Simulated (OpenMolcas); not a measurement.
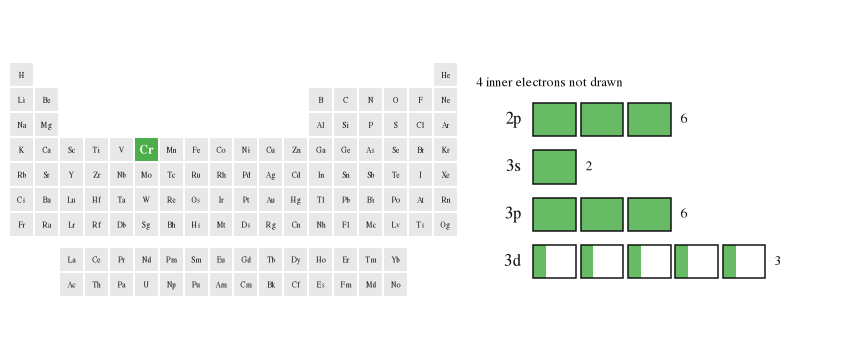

Fig. 1: Left, the place of chromium in the periodic table; right, the outer shells of the leading configuration of the lowest level: a box for each of the 2l + 1 orbitals, shaded by the share of the shell that is filled, with the electron count at the right.

**Multiconfigurational calculation for Cr³⁺ (part 1 of 2)**

- system: Cr³⁺, among 6 point charges of −1 e at 1.75 Å, tetragonal octahedron (D4h), axial distortion 1.15, whose field is part of the energies.
- method: state-averaged CASSCF, active space 3 electrons in the shell 3d, basis ANO-RCC-VDZP, DKH2 scalar Hamiltonian, spin-orbit coupling by RASSI with atomic mean-field integrals (OpenMolcas)

**Summary**

| quantity | value |
| --- | --- |
| outcome | converged |
| energy of the lowest spin-free term | −1052.99080 hartree |
| energy of the lowest spin-orbit level | −1052.99105 hartree |
| largest spread among components of a term | 0.0 cm⁻¹ |
| hardware | 1 CPU thread, shared host |
| wall time | 8.2 s |

**Remarks**

Without dynamic correlation the splittings between terms come out too large, often by 20 to 50 %. Caveats: point charges lack covalency, field too small at true ligand charges.

**Input**
```
&GATEWAY
Coord
1

Cr 0.0 0.0 0.0
Basis=ANO-RCC-VDZP
Group=XYZ
NoMove
AngMom=0.0 0.0 0.0
AMFI
XField
3 Angstrom 0
1.750000 0.000000 0.000000 -1.000000
0.000000 1.750000 0.000000 -1.000000
0.000000 0.000000 2.012500 -1.000000
&SEWARD
&RASSCF
FileOrb=start.orb
Symmetry=1
Spin=4
nActEl=3 0 0
Inactive=3 6
Ras2=5 0
CIRoot=10 10 1
SDav=10
CIMx=300
Iter=120 100
PrWF=0.3
OrbListing=Nothing
MaxOrb=0
>>> COPY $Project.JobIph JOB001
&RASSCF
FileOrb=start.orb
Symmetry=1
Spin=2
nActEl=3 0 0
Inactive=3 6
Ras2=5 0
CIRoot=40 40 1
SDav=40
CIMx=300
Iter=120 100
PrWF=0.3
OrbListing=Nothing
MaxOrb=0
>>> COPY $Project.JobIph JOB002
&RASSI
NrOfJobIphs=2 10 40
1 2 3 4 5 6 7 8 9 10
1 2 3 4 5 6 7 8 9 10 11 12 13 14 15 16 17 18 19 20 21 22 23 24 25 26 27
28 29 30 31 32 33 34 35 36 37 38 39 40
IphNames
JOB001
JOB002
EJob
SpinOrbit
DIPRint=1.0
SOCoupling=1000.0
Subsets=2
Property=9
'ANGMOM' 1 'ANGMOM' 2 'ANGMOM' 3 'MLTPL  1' 1 'MLTPL  1' 2 'MLTPL  1' 3
'AMFI' 1 'AMFI' 2 'AMFI' 3
SOProperty=3
'ANGMOM' 1 'ANGMOM' 2 'ANGMOM' 3
```

The file start.orb holds starting orbitals from an earlier step. A driver script formed the levels outside the program, from RASSI's spin-orbit matrix and the active-space energies, averaged over the components of each term or state.

Launched with:
```bash
OMP_NUM_THREADS=1 MOLCAS_MEM=1689 MOLCAS_PROJECT=a pymolcas a.inp > a.log  # once for each step of the input, in one work folder
```

**The program's output (extracts)**
```
--- SEWARD ---
Basis set label: CR.ANO-RCC...5S4P2D1F.

      Electronic valence basis set:
      ------------------
      Associated Effective Charge  24.000000 au
      Associated Actual Charge     24.000000 au
      Nuclear Model: Point charge

      Shell  nPrim  nBasis  Cartesian Spherical Contaminant
         s      21       5        X
         p      15       4        X
         d      10       2                 X
         f       6       1                 X
                  Relativistic Douglas-Kroll-Hess integrals:
                    - DKH order of Hamiltonian: 2
                    - DKH order of Properties : 0
                  Atomic mean-field integrals
--- RASSCF ---
Wave function specifications:
      -----------------------------

      Number of closed shell electrons          18
      Number of electrons in active shells       3
      Max number of holes in RAS1 space          0
      Max nr of electrons in RAS3 space          0
      Number of inactive orbitals                9
      Number of active orbitals                  5
      Number of secondary orbitals              20
      Spin quantum number                      1.5
      State symmetry                             1
Orbital specifications:
      -----------------------

      Symmetry species                           1   2
                                                ag  au
      Frozen orbitals                            0   0
      Inactive orbitals                          3   6
      Active orbitals                            5   0
      RAS1 orbitals                              0   0
      RAS2 orbitals                              5   0
      RAS3 orbitals                              0   0
      Secondary orbitals                         7  13
      Deleted orbitals                           0   0
      Number of basis functions                 15  19
      Number of CSFs                            10
      Number of root(s) required                10
      Iter CI   SX   CI       RASSCF       Energy    max ROT     max BLB   max BLB  Level Ln srch  Step   QN
          iter iter root      energy       change     param      element    value   shift minimum  type update
 Nr of preliminary CI iterations:   1
      Total energies have been shifted. Add                -1000.00 au
        1   1    6    0   -52.70530809    0.00E+00  -2.27E-01*   4  10 2 -3.86E-01*  0.09   0.00    SX    NO
        2   1    6    0   -52.92522446   -2.20E-01*  4.68E-02    6  12 2  2.11E-01*  0.38   0.00    SX    NO
        3   1    6    0   -52.94446541   -1.92E-02*  2.11E-02    4  10 2 -3.98E-02*  0.28   0.00    SX    NO
        4   1    5    0   -52.94617867   -1.71E-03* -6.32E-03    6  12 2  2.06E-02*  0.31   0.00    SX    NO
        5   1    5    0   -52.94640555   -2.27E-04*  1.88E-03    4  10 2 -6.09E-03*  0.30   0.74    QN   YES
        6   1    4    0   -52.94643767   -3.21E-05*  8.11E-05    6  12 2  1.70E-04*  0.31   1.01    QN   YES
        7   1    3    0   -52.94643772   -4.86E-08*  1.98E-05    6  12 2  5.21E-05   0.31   1.27    QN   YES
        8   1    3    0   -52.94643772   -2.62E-09  -7.71E-07    6   9 2 -1.83E-06   0.31   1.01    QN   YES
      Convergence after  8 iterations
        9   1    3    0   -52.94643772   -6.82E-13  -7.71E-07    6   9 2 -3.33E-07   0.31   1.01    QN   YES
      Natural orbitals and occupation numbers for root  1
      sym 1:   1.000000   1.000000  -0.000000   1.000000   0.000000
      Natural orbitals and occupation numbers for root  2
      sym 1:   0.128994   0.871006   0.871006   1.000000   0.128994
      Natural orbitals and occupation numbers for root  3
      sym 1:   1.000000   0.128994   0.871006   0.871006   0.128994
::    RASSCF root number  1 Total energy:  -1052.99079852
::    RASSCF root number  2 Total energy:  -1052.97642352
::    RASSCF root number  3 Total energy:  -1052.97642352
::    RASSCF root number  4 Total energy:  -1052.97081826
::    RASSCF root number  5 Total energy:  -1052.96154893
::    RASSCF root number  6 Total energy:  -1052.95993327
::    RASSCF root number  7 Total energy:  -1052.95993327
::    RASSCF root number  8 Total energy:  -1052.89759469
::    RASSCF root number  9 Total energy:  -1052.88545162
::    RASSCF root number 10 Total energy:  -1052.88545162
--- RASSCF ---
Wave function specifications:
      -----------------------------

      Number of closed shell electrons          18
      Number of electrons in active shells       3
      Max number of holes in RAS1 space          0
      Max nr of electrons in RAS3 space          0
      Number of inactive orbitals                9
      Number of active orbitals                  5
      Number of secondary orbitals              20
      Spin quantum number                      0.5
      State symmetry                             1
Orbital specifications:
      -----------------------

      Symmetry species                           1   2
                                                ag  au
      Frozen orbitals                            0   0
      Inactive orbitals                          3   6
      Active orbitals                            5   0
      RAS1 orbitals                              0   0
      RAS2 orbitals                              5   0
      RAS3 orbitals                              0   0
      Secondary orbitals                         7  13
      Deleted orbitals                           0   0
      Number of basis functions                 15  19
      Number of CSFs                            40
      Number of root(s) required                40
      Iter CI   SX   CI       RASSCF       Energy    max ROT     max BLB   max BLB  Level Ln srch  Step   QN
          iter iter root      energy       change     param      element    value   shift minimum  type update
 Nr of preliminary CI iterations:   1
      Total energies have been shifted. Add                -1000.00 au
        1   1    5    0   -52.83128365    0.00E+00  -1.52E-02    6  13 1 -1.24E-02*  0.29   0.00    SX    NO
        2   1    5    0   -52.83231238   -1.03E-03* -1.72E-03    4  12 2 -1.42E-02*  0.28   0.00    SX    NO
        3   1    5    0   -52.83239868   -8.63E-05* -1.57E-03    4  12 2  2.30E-03*  0.28   0.00    SX    NO
        4   1    4    0   -52.83240820   -9.52E-06* -3.79E-04    6  10 2 -1.54E-03*  0.28   0.00    SX    NO
        5   1    4    0   -52.83240940   -1.20E-06* -1.40E-04    4  12 2  4.36E-04*  0.28   0.74    QN   YES
        6   1    3    0   -52.83240959   -1.90E-07* -9.92E-06    3  10 1 -2.13E-05   0.28   1.02    QN   YES
        7   1    3    0   -52.83240960   -9.58E-10   1.86E-06    3  10 1 -5.84E-06   0.28   1.24    QN   YES
      Convergence after  7 iterations
        8   1    3    0   -52.83240960   -4.00E-11   1.86E-06    6   7 2  9.38E-08   0.28   1.24    QN   YES
      Natural orbitals and occupation numbers for root  1
      sym 1:   0.956939   0.956939   0.070954   0.817864   0.197303
      Natural orbitals and occupation numbers for root  2
      sym 1:   0.899767   0.957778   0.120775   0.899767   0.121914
      Natural orbitals and occupation numbers for root  3
      sym 1:   0.786733   1.123078   0.306092   0.685158   0.098939
::    RASSCF root number  1 Total energy:  -1052.90374643
::    RASSCF root number  2 Total energy:  -1052.90170849
::    RASSCF root number  3 Total energy:  -1052.90094955
::    RASSCF root number  4 Total energy:  -1052.90094955
::    RASSCF root number  5 Total energy:  -1052.89868364
::    RASSCF root number  6 Total energy:  -1052.89427781
::    RASSCF root number  7 Total energy:  -1052.88996714
::    RASSCF root number  8 Total energy:  -1052.88996714
::    RASSCF root number  9 Total energy:  -1052.88906925
::    RASSCF root number 10 Total energy:  -1052.87879952
::    RASSCF root number 11 Total energy:  -1052.87879952
::    RASSCF root number 12 Total energy:  -1052.87654136
::    RASSCF root number 13 Total energy:  -1052.87582215
::    RASSCF root number 14 Total energy:  -1052.86930596
::    RASSCF root number 15 Total energy:  -1052.86739712
::    RASSCF root number 16 Total energy:  -1052.86739712
::    RASSCF root number 17 Total energy:  -1052.86155851
::    RASSCF root number 18 Total energy:  -1052.86112010
::    RASSCF root number 19 Total energy:  -1052.85938724
::    RASSCF root number 20 Total energy:  -1052.85938724
::    RASSCF root number 21 Total energy:  -1052.85688767
::    RASSCF root number 22 Total energy:  -1052.85688767
::    RASSCF root number 23 Total energy:  -1052.85598915
::    RASSCF root number 24 Total energy:  -1052.84963447
::    RASSCF root number 25 Total energy:  -1052.84540464
::    RASSCF root number 26 Total energy:  -1052.84068754
::    RASSCF root number 27 Total energy:  -1052.84068754
::    RASSCF root number 28 Total energy:  -1052.83132933
::    RASSCF root number 29 Total energy:  -1052.79044626
::    RASSCF root number 30 Total energy:  -1052.78972534
```

(Continued in part 2.)
